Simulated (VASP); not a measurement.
# Electronic density of states of ZrO₂

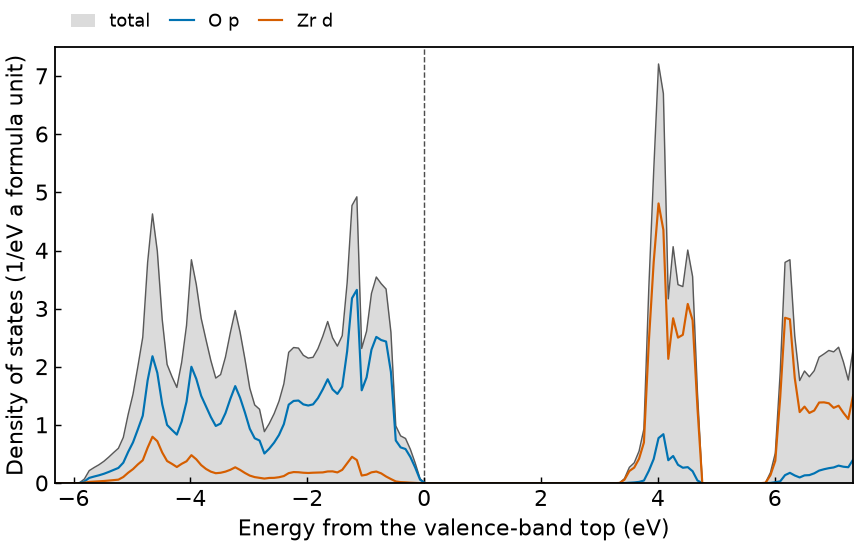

ZrO₂ (space group Fm3̄m, No. 225), with a = 5.097 Å. A rev-vdW-DF2 calculation by VASP (10 × 10 × 10 k-points). The cell was relaxed with rev-vdW-DF2. Zero is the top of the valence band.

On the mesh of the run the filled and the empty states are 3.33 eV apart. The filled states reach without a break from zero down to about −5.8 eV and hold 12 electrons a formula unit; taken together they are mostly O p (about 60 %). The run's other 12 electrons a formula unit lie deeper. In the first eV above the gap the states are mostly Zr d (about 70 %). Gaps from rev-vdW-DF2 tend to fall short of measured ones. The curves by orbital and the shares of the total count only what lies inside spheres round the atoms; the rest lies between them. Pure ZrO₂ takes this form only at high temperature.

Cost of the run (VASP, SCF and DOS, rev-vdW-DF2, ZrO2, 3 atoms, k-mesh 10×10×10, cutoff 520 eV): 64 s of wall time on 2 MPI ranks of Intel Xeon Platinum 8488C (Sapphire Rapids), shared host.
